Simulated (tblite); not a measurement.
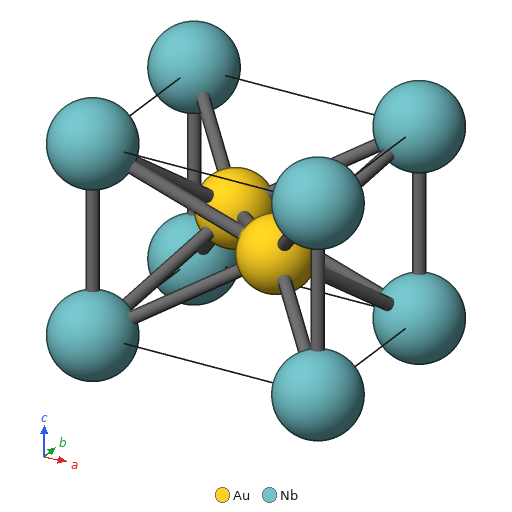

System: NbAu₂, space group P6/mmm (No. 191). The picture shows the conventional cell.

Starting cell:
```xyz
3
Lattice="4.6100 0.0000 0.0000 -2.3050 3.9924 0.0000 0.0000 0.0000 2.7200" Properties=species:S:1:pos:R:3 pbc="T T T"
Au    2.3050    1.3308    1.3600
Au    0.0000    2.6616    1.3600
Nb    0.0000    0.0000    0.0000
```

Computed with tblite 0.8.0: tight-binding or semiempirical theory, no spin polarisation; energies at scaled volumes of the given cell, shape and fractions fixed, counted from the fit's minimum, third-order Birch-Murnaghan fit. Level: GFN1-xTB.

| setting | value |
| --- | --- |
| k mesh | 1×1×1 |
| occupations | Fermi–Dirac |
| smearing width | 0.05 eV |
| potentials | the method's own minimal valence basis |
| program settings | supercell 2,2,4 |

What does the calculation give for the energy against volume? The volume takes the values 15.69, 16.02, 16.35, 16.69, 17.02, 17.35, 17.69 Å³/atom.

A third-order Birch–Murnaghan fit gives V0 = 17.47 Å³/atom, B0 = 85.4 GPa and B′ = 4.4. The energy is 58.97 meV/atom at volume 15.69 Å³/atom and 0.69 meV/atom at 17.69 Å³/atom; the lowest computed point is at volume 17.35 Å³/atom (0.25 meV/atom), and no other minimum shows.

```tsv
volume (Å³/atom)	energy (meV/atom)
15.69	58.97
16.02	37.59
16.35	21.39
16.69	10.09
17.02	3.23
17.35	0.25
17.69	0.69
```

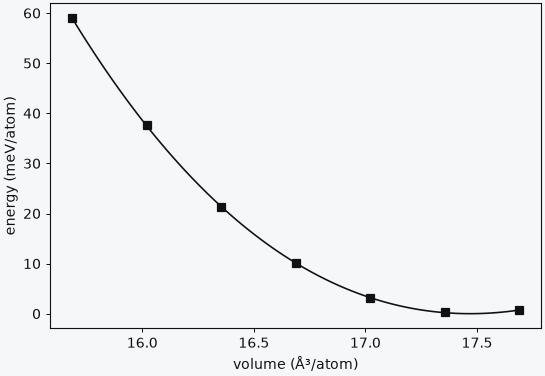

Keep in mind: gamma point supercell; spin-orbit coupling left out, heavy elements; shape and atomic fractions are frozen while scaling, which makes layered, chain and framework solids too stiff.

Run times: 8 timed runs behind this took 4.5 to 33 s of wall time each (median 4.8 s), on one thread of Arm Neoverse V1. The hosts were shared with other jobs.
